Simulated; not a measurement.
# PH (triplet): correlated methods under varied settings

Aim: run PH (triplet) at one geometry under a spread of methods and options, and see what each costs and gives.

Computed with an electronic-structure code, Gaussian basis. Level: the settings change from run to run.

13 further runs of the same task are left out: 3 that didn't finish, 10 set aside as unsound or not needed. Runs told in other sessions of the task aren't counted.

### Step 1. The system

The geometry is a PBE0/def2-TZVPD stationary point (not a proven minimum) of the parent state, kept for this charge and spin.

2 atoms, charge 0, spin multiplicity 3.

Atoms are counted from 1 here; the program's logs count them from 0.

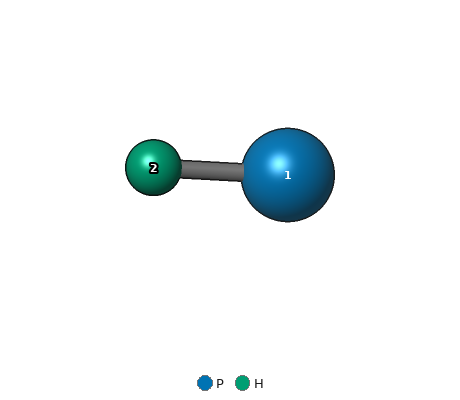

The structure; phosphorus blue, hydrogen teal; atoms are numbered from 1 in the order of the file.

As a file:

```xyz
2
charge 0, multiplicity 3
P     0.0000    0.0000    0.0000
H     0.0000    0.0000    1.4426
```

### Step 2. HF (ROHF)/STO-3G

Input file in.yaml:

```yaml
crystal:
  periodic: [false, false, false]
  atoms:
    - {symbol: P, position_ang: [0.000000, 0.000000, 0.000000]}
    - {symbol: H, position_ang: [0.000000, 0.000000, 1.442600]}
basis:
  gaussian: {orbitals: STO-3G}
magnetization: {spin_polarized: false, initial_magnetization: 2}
hamiltonian: {xc: hf, pseudopotentials: {relativity: scalar}}
output: {forces: true, orbitals: {seedname: orbitals}}
```

Run with:

```console
$ dft run in.yaml --threads 1 --pin off --events-out ev --progress --plain --max-ram 2393MiB
```

Output:

```text
Functional definition: HF
  name "HF"
  cite "Fock, Z. Phys. 61, 126 (1930) doi:10.1007/BF01340294"
  parent pbe
  exchange = exact_x
  correlation = 0
102 factors; integrals over basis functions are off by at most 1.5e-5 eV
mean field evaluation 1: about -9199.2452 eV, gradient 2.5e0 eV
mean field evaluation 2: about -9199.2476 eV, gradient 2.5e0 eV
mean field evaluation 4: about -9199.2742 eV, gradient 2.5e-1 eV
mean field evaluation 8: about -9187.2262 eV, gradient 1.1e1 eV
mean field -9199.27444268 eV, -338.0671002765 hartree, gradient 5.1e-5 eV, S^2 2.000000; 0 other end points of the search recorded, 0 dependent functions left out
the calculation of the forces begins
reference -9199.27444268 eV, -338.0671002765 hartree; 9, 7 occupied and 1, 3 virtual orbitals, 102 factors
Total energy: -9199.27444268 eV, -338.0671002765 hartree
Relativity: scalar
Atom 0 at     0.000000     0.000000     0.000000 Å, force    -0.000000    -0.000000     1.313279 eV/Å
Atom 1 at     0.000000     0.000000     1.442600 Å, force     0.000000     0.000000    -1.313279 eV/Å
Dipole moment:     0.000000     0.000000     0.041482 e Å
```

Wall time 0.09 s (1 thread of Arm Neoverse N1, shared host).

### Step 3. CCSD(T) on UHF/STO-3G

Input file in.yaml:

```yaml
crystal:
  periodic: [false, false, false]
  atoms:
    - {symbol: P, position_ang: [0.000000, 0.000000, 0.000000]}
    - {symbol: H, position_ang: [0.000000, 0.000000, 1.442600]}
basis:
  gaussian: {orbitals: STO-3G, point_charges: [{charge: 0.50, position_ang: [3.145, -0.158, -0.468]}]}
magnetization: {spin_polarized: true, initial_magnetization: 2}
correlation: {method: ccsd_t, electrons: all, diis_vectors: 2}
accuracy: high
output: {forces: true}
```

Same command.

Output (excerpt; [...] marks lines left out):

```text
Functional definition: HF
  name "HF"
  cite "Fock, Z. Phys. 61, 126 (1930) doi:10.1007/BF01340294"
  parent pbe
[...]
144 factors; integrals over basis functions are off by at most 8.3e-9 eV
[...]
mean field -9182.22298721 eV, -337.4404708455 hartree, gradient 5.2e-8 eV, S^2 2.012400; 0 other end points of the search recorded, 0 dependent functions left out
reference -9182.22298721 eV, -337.4404708455 hartree; 9, 7 occupied and 1, 3 virtual orbitals, 144 factors
second order -0.40587255 eV of doubles, -0.00000000 eV of singles
cycle   1  -0.54214975 eV  change   -1.4e-1 eV  update   3.3e-2
[...]
cycle  21  -0.63593873 eV  change  -7.8e-10 eV  update   1.0e-9
perturbative correction -0.00037183 eV, -0.0000136645 hartree
[...]
Total energy: -9182.85929777 eV, -337.4638548274 hartree
Atom 0 at     0.000000     0.000000     0.000000 Å, force     0.081051    -0.004072     0.378986 eV/Å
Atom 1 at     0.000000     0.000000     1.442600 Å, force    -0.065483     0.003290    -0.351266 eV/Å
Dipole moment:    -0.049662     0.002495     0.063827 e Å
```

Wall time 0.43 s (1 thread of Arm Neoverse N1, shared host).

From the report: ⟨S²⟩ of the determinant 2.012 (pure triplet: 2.00); correlation -0.6363 eV; T1 0.003; largest double amplitude 0.11.

### Step 4. NEVPT2(14,8)/def2-SVP

Input file in.yaml:

```yaml
crystal:
  periodic: [false, false, false]
  atoms:
    - {symbol: P, position_ang: [0.000000, 0.000000, 0.000000]}
    - {symbol: H, position_ang: [0.000000, 0.000000, 1.442600]}
basis:
  gaussian: {orbitals: def2-SVP}
magnetization: {spin_polarized: false, initial_magnetization: 2}
correlation: {method: sc_nevpt2, electrons: all, active_space: {window: {electrons: 14, orbitals: 8}, states: [{multiplicity: 3, weights: [1, 1]}]}}
scf: {lower_state_search: off}
```

The command is unchanged.

Output (excerpt; [...] marks lines left out):

```text
Functional definition: HF
  name "HF"
  cite "Fock, Z. Phys. 61, 126 (1930) doi:10.1007/BF01340294"
  parent pbe
[...]
329 factors; integrals over basis functions are off by at most 1.0e-7 eV
[...]
mean field -9283.70209138 eV, -341.1697591390 hartree, gradient 2.6e-6 eV, S^2 2.000000; 0 other end points of the search recorded, 0 dependent functions left out
reference -9283.70209138 eV, -341.1697591390 hartree; 9, 7 occupied and 14, 16 virtual orbitals, 329 factors
state -9283.67619382 eV, -341.1688074212 hartree
state -9279.65827551 eV, -341.0211516468 hartree
state -9283.67619382 eV, -341.1688074212 hartree; corrected -9285.36801096 eV, -341.2309805544 hartree
state -9279.65827551 eV, -341.0211516468 hartree; corrected -9281.48894826 eV, -341.0884276294 hartree
WARN: 5 active orbitals are nearly empty or full. The corrections depend on them more than the energy does, and are more stable in an active space without them
Total energy: -9283.42847961 eV, -341.1597040919 hartree
Checks for a lower state left out: stability, starts, cluster_reference, orbital_swaps, neighbouring_geometries, increment
```

Run time: 0.46 s. Hardware: 1 thread of Arm Neoverse N1, shared host.

From the report: 8 determinants; active occupations (of the averaged states) 2.00, 2.00, 2.00, 2.00, 2.00, 1.50, 1.50, 1.00. The report marks this result as in doubt.

### Step 5. BCCD on UHF/pcseg-2

Input file in.yaml:

```yaml
crystal:
  periodic: [false, false, false]
  atoms:
    - {symbol: P, position_ang: [0.000000, 0.000000, 0.000000]}
    - {symbol: H, position_ang: [0.000000, 0.000000, 1.442600]}
basis:
  gaussian: {orbitals: pcseg-2}
magnetization: {spin_polarized: true, initial_magnetization: 2}
correlation: {method: bccd, electrons: outside_noble_gas}
accuracy: high
```

The command is unchanged.

Output (excerpt; [...] marks lines left out):

```text
Functional definition: HF
  name "HF"
  cite "Fock, Z. Phys. 61, 126 (1930) doi:10.1007/BF01340294"
  parent pbe
[...]
637 factors; integrals over basis functions are off by at most 3.8e-9 eV
[...]
mean field -9286.98777720 eV, -341.2905058657 hartree, gradient 2.1e-8 eV, S^2 2.023643; 0 other end points of the search recorded, 0 dependent functions left out
5 core orbitals not correlated: weight in the atoms' cores, before any rotation towards them, 1.000 or more for the frozen orbitals, at most 0.000 for the correlated occupied ones
reference -9286.98777720 eV, -341.2905058657 hartree; 4, 2 occupied and 39, 41 virtual orbitals, 637 factors
second order -2.71322702 eV of doubles, -0.00000000 eV of singles
cycle   1  -3.16372936 eV  change   -4.5e-1 eV  update   5.2e-2
[...]
cycle  20  -3.33177024 eV  change  -2.4e-10 eV  update  2.4e-10
Total energy: -9290.31954744 eV, -341.4129461637 hartree
```

Run time: 3.1 s. Hardware: 1 thread of Arm Neoverse N1, shared host.

From the report: ⟨S²⟩ of the determinant 2.024 (pure triplet: 2.00); correlation -3.3318 eV; largest double amplitude 0.05.

### Step 6. FCI/6-31G

Input file in.yaml:

```yaml
crystal:
  periodic: [false, false, false]
  atoms:
    - {symbol: P, position_ang: [0.000000, 0.000000, 0.000000]}
    - {symbol: H, position_ang: [0.000000, 0.000000, 1.442600]}
basis:
  gaussian: {orbitals: 6-31G, fitting: {mean_field: def2-universal-jkfit}, point_charges: [{charge: -1.00, position_ang: [3.823, -0.248, -0.099]}]}
magnetization: {spin_polarized: false, initial_magnetization: 2}
correlation: {method: fci, electrons: outside_noble_gas}
accuracy: high
```

The command is unchanged.

Output:

```text
Functional definition: HF
  name "HF"
  cite "Fock, Z. Phys. 61, 126 (1930) doi:10.1007/BF01340294"
  parent pbe
  exchange = exact_x
  correlation = 0
146 factors; integrals over basis functions are off by at most 1.0e-1 eV
mean field evaluation 1: about -9285.4679 eV, gradient 5.5e0 eV
mean field evaluation 2: about -9285.6993 eV, gradient 1.3e0 eV
mean field evaluation 4: about -9285.7116 eV, gradient 3.0e-3 eV
mean field -9285.71160893 eV, -341.2436075467 hartree, gradient 1.6e-8 eV, S^2 2.000000; 0 other end points of the search recorded, 0 dependent functions left out
mean field evaluation 8: about -9285.7620 eV, gradient 1.3e0 eV
5 core orbitals not correlated: weight in the atoms' cores, before any rotation towards them, 1.000 or more for the frozen orbitals, at most 0.000 for the correlated occupied ones
reference -9285.71160893 eV, -341.2436075467 hartree; 4, 2 occupied and 6, 8 virtual orbitals, 146 factors
state -9286.90826575 eV, -341.2875838738 hartree
Total energy: -9286.90826575 eV, -341.2875838738 hartree
```

Wall time 0.4 s (1 thread of Arm Neoverse N1, shared host).

From the report: 14,400 determinants.

### Step 7. NEVPT2(2,5)/cc-pVDZ

Input file in.yaml:

```yaml
crystal:
  periodic: [false, false, false]
  atoms:
    - {symbol: P, position_ang: [0.000000, 0.000000, 0.000000]}
    - {symbol: H, position_ang: [0.000000, 0.000000, 1.442600]}
basis:
  gaussian: {orbitals: cc-pVDZ}
magnetization: {spin_polarized: false, initial_magnetization: 2}
correlation: {method: sc_nevpt2, electrons: all, active_space: {window: {electrons: 2, orbitals: 5}}}
```

The command is unchanged.

Output:

```text
Functional definition: HF
  name "HF"
  cite "Fock, Z. Phys. 61, 126 (1930) doi:10.1007/BF01340294"
  parent pbe
  exchange = exact_x
  correlation = 0
238 factors; integrals over basis functions are off by at most 1.0e-3 eV
mean field evaluation 1: about -9286.4618 eV, gradient 5.9e0 eV
mean field evaluation 2: about -9286.4623 eV, gradient 5.9e0 eV
mean field evaluation 4: about -9286.6960 eV, gradient 3.7e-1 eV
mean field evaluation 8: about -9286.6968 eV, gradient 1.1e-4 eV
mean field -9286.69675326 eV, -341.2798109333 hartree, gradient 2.6e-6 eV, S^2 2.000000; 0 other end points of the search recorded, 0 dependent functions left out
reference -9286.69675326 eV, -341.2798109333 hartree; 9, 7 occupied and 14, 16 virtual orbitals, 238 factors
state -9286.82367507 eV, -341.2844752236 hartree
state -9286.82367507 eV, -341.2844752236 hartree; corrected -9289.32863579 eV, -341.3765308322 hartree
WARN: 1 active orbitals are nearly empty or full. The corrections depend on them more than the energy does, and are more stable in an active space without them
Total energy: -9289.32863579 eV, -341.3765308322 hartree
```

Run time: 0.42 s. Hardware: 1 thread of Arm Neoverse N1, shared host.

From the report: 6 determinants; active occupations 1.00, 1.00, 0.00, 0.00, 0.00. The report marks this result as in doubt.

### Step 8. CCSD(T) on ROHF/STO-3G

Input file in.yaml:

```yaml
crystal:
  periodic: [false, false, false]
  atoms:
    - {symbol: P, position_ang: [0.000000, 0.000000, 0.000000]}
    - {symbol: H, position_ang: [0.000000, 0.000000, 1.442600]}
basis:
  gaussian: {orbitals: STO-3G}
magnetization: {spin_polarized: false, initial_magnetization: 2}
correlation: {method: ccsd_t, electrons: outside_noble_gas}
scf: {omitted_lower_state_checks: [cluster_reference]}
```

Same command.

Output (excerpt; [...] marks lines left out):

```text
Functional definition: HF
  name "HF"
  cite "Fock, Z. Phys. 61, 126 (1930) doi:10.1007/BF01340294"
  parent pbe
[...]
102 factors; integrals over basis functions are off by at most 1.5e-5 eV
[...]
mean field -9182.13821308 eV, -337.4373554539 hartree, gradient 1.7e-7 eV, S^2 2.000000; 0 other end points of the search recorded, 0 dependent functions left out
5 core orbitals not correlated: weight in the atoms' cores, before any rotation towards them, 1.000 or more for the frozen orbitals, at most 0.000 for the correlated occupied ones
reference -9182.13821308 eV, -337.4373554539 hartree; 4, 2 occupied and 1, 3 virtual orbitals, 102 factors
second order -0.40121831 eV of doubles, -0.04030669 eV of singles
cycle   1  -0.59869659 eV  change   -1.6e-1 eV  update   3.5e-2
[...]
cycle  10  -0.69521847 eV  change   -3.1e-6 eV  update   4.8e-7
perturbative correction 0.00000001 eV, 0.0000000003 hartree
Total energy: -9182.83343154 eV, -337.4629042610 hartree
Checks for a lower state left out: cluster_reference
```

Wall time 0.12 s (1 thread of Arm Neoverse N1, shared host).

From the report: correlation -0.6952 eV; T1 0.016; largest double amplitude 0.11.

### Step 9. NEVPT2(2,5)/def2-SVPD

Input file in.yaml:

```yaml
crystal:
  periodic: [false, false, false]
  atoms:
    - {symbol: P, position_ang: [0.000000, 0.000000, 0.000000]}
    - {symbol: H, position_ang: [0.000000, 0.000000, 1.442600]}
basis:
  gaussian: {orbitals: def2-SVPD}
magnetization: {spin_polarized: false, initial_magnetization: 2}
correlation: {method: sc_nevpt2, electrons: outside_noble_gas, active_space: {window: {electrons: 2, orbitals: 5}}}
scf: {lower_state_search: full}
```

Launched as before.

Output (excerpt; [...] marks lines left out):

```text
Functional definition: HF
  name "HF"
  cite "Fock, Z. Phys. 61, 126 (1930) doi:10.1007/BF01340294"
  parent pbe
[...]
296 factors; integrals over basis functions are off by at most 1.2e-3 eV
[...]
mean field -9283.74104925 eV, -341.1711908142 hartree, gradient 7.6e-7 eV, S^2 2.000000; 5 other end points of the search recorded, 0 dependent functions left out
reference -9283.74104925 eV, -341.1711908142 hartree; 9, 7 occupied and 23, 25 virtual orbitals, 296 factors
state -9283.88754006 eV, -341.1765742523 hartree
state -9283.88754006 eV, -341.1765742523 hartree; corrected -9286.40125113 eV, -341.2689514301 hartree
WARN: 1 active orbitals are nearly empty or full. The corrections depend on them more than the energy does, and are more stable in an active space without them
Total energy: -9286.40125113 eV, -341.2689514301 hartree
```

It took 0.75 s on 1 thread of Arm Neoverse N1, shared host.

From the report: 6 determinants; active occupations 1.00, 1.00, 0.00, 0.00, 0.00. The report marks this result as in doubt.

### Step 10. MRCISD+Q(2,9)/def2-SVP

Input file in.yaml:

```yaml
crystal:
  periodic: [false, false, false]
  atoms:
    - {symbol: P, position_ang: [0.000000, 0.000000, 0.000000]}
    - {symbol: H, position_ang: [0.000000, 0.000000, 1.442600]}
basis:
  gaussian: {orbitals: def2-SVP, point_charges: [{charge: 1.00, position_ang: [2.744, 0.384, 0.242]}]}
magnetization: {spin_polarized: false, initial_magnetization: 2}
correlation: {method: fic_mrcisd_q, electrons: outside_noble_gas, active_space: {window: {electrons: 2, orbitals: 9}, states: [{multiplicity: 3, weights: [1, 1, 0.5, 0.5]}]}}
accuracy: high
scf: {lower_state_search: full}
```

Launched as before.

Output (excerpt; [...] marks lines left out):

```text
Functional definition: HF
  name "HF"
  cite "Fock, Z. Phys. 61, 126 (1930) doi:10.1007/BF01340294"
  parent pbe
[...]
354 factors; integrals over basis functions are off by at most 3.6e-9 eV
[...]
mean field -9283.95729380 eV, -341.1791376551 hartree, gradient 2.0e-8 eV, S^2 2.000000; 5 other end points of the search recorded, 0 dependent functions left out
reference -9283.95729380 eV, -341.1791376551 hartree; 9, 7 occupied and 14, 16 virtual orbitals, 354 factors
state -9284.02525798 eV, -341.1816352923 hartree
state -9276.88354834 eV, -340.9191823040 hartree
state -9276.15969138 eV, -340.8925810512 hartree
state -9272.19064157 eV, -340.7467211612 hartree
contracted CI cycle   1: correlation 0.00000000 eV, 0.0000000000 hartree, residual 1.20e1 eV
contracted CI cycle   2: correlation -2.65758053 eV, -0.0976642832 hartree, residual 2.32e0 eV
[...]
contracted CI cycle  79: correlation -3.05841912 eV, -0.1123948297 hartree, residual 1.56e-6 eV
contracted CI cycle  80: correlation -3.05841912 eV, -0.1123948297 hartree, residual 3.84e-6 eV
contracted CI cycle  81: correlation -3.05841912 eV, -0.1123948297 hartree, residual 4.60e-6 eV
contracted CI cycle  82: correlation -3.05841912 eV, -0.1123948297 hartree, residual 1.60e-6 eV
contracted CI cycle  83: correlation -3.05841912 eV, -0.1123948297 hartree, residual 8.60e-6 eV
contracted CI cycle  84: correlation -3.05841912 eV, -0.1123948297 hartree, residual 1.11e-6 eV
contracted CI cycle  85: correlation -3.05841912 eV, -0.1123948297 hartree, residual 4.49e-7 eV
contracted CI cycle  86: correlation -3.05841912 eV, -0.1123948297 hartree, residual 5.78e-7 eV
contracted CI cycle  87: correlation -3.05841912 eV, -0.1123948297 hartree, residual 2.85e-7 eV
state -9272.19064157 eV, -340.7467211612 hartree; corrected -9275.53834771 eV, -340.8697470928 hartree
Total energy: -9281.52362308 eV, -341.0897019056 hartree
```

Wall time 55 s (1 thread of Arm Neoverse N1, shared host); peak memory 0.4 GiB.

From the report: 81 determinants; active occupations (of the averaged states) 0.83, 0.50, 0.50, 0.17, 0.00, 0.00, 0.00, 0.00, 0.00.

### Step 11. All runs side by side

 † marks a result that the program doubts.

```tsv
level	correlated	functions	energy (eV)	time
HF (ROHF)/STO-3G (relativity set)		10	-9199.2744	0.09 s
CCSD(T) on UHF/STO-3G (beside a point charge)	all	10	-9182.8593	0.43 s
NEVPT2(14,8)/def2-SVP (mean of several states) †	all	23	-9283.4285	0.46 s
BCCD on UHF/pcseg-2	outside noble gas	48	-9290.3195	3.1 s
FCI/6-31G (beside a point charge)	outside noble gas	15	-9286.9083	0.4 s
NEVPT2(2,5)/cc-pVDZ †	all	23	-9289.3286	0.42 s
CCSD(T) on ROHF/STO-3G	outside noble gas	10	-9182.8334	0.12 s
NEVPT2(2,5)/def2-SVPD †	outside noble gas	32	-9286.4013	0.75 s
MRCISD+Q(2,9)/def2-SVP (mean of several states, beside a point charge)	outside noble gas	23	-9281.5236	55 s
```

### Step 12. Outcome

| quantity | value |
| --- | --- |
| runs | 9 |
| quickest | HF (ROHF)/STO-3G (relativity set), 0.09 s |
| slowest | MRCISD+Q(2,9)/def2-SVP (mean of several states, beside a point charge), 55 s |

Total energies in different bases, with other cores or another treatment of relativity can't be set against each other. MRCISD+Q(2,9)/def2-SVP (mean of several states, beside a point charge) took 612 times as long as HF (ROHF)/STO-3G (relativity set); the jobs differ in more than the method.
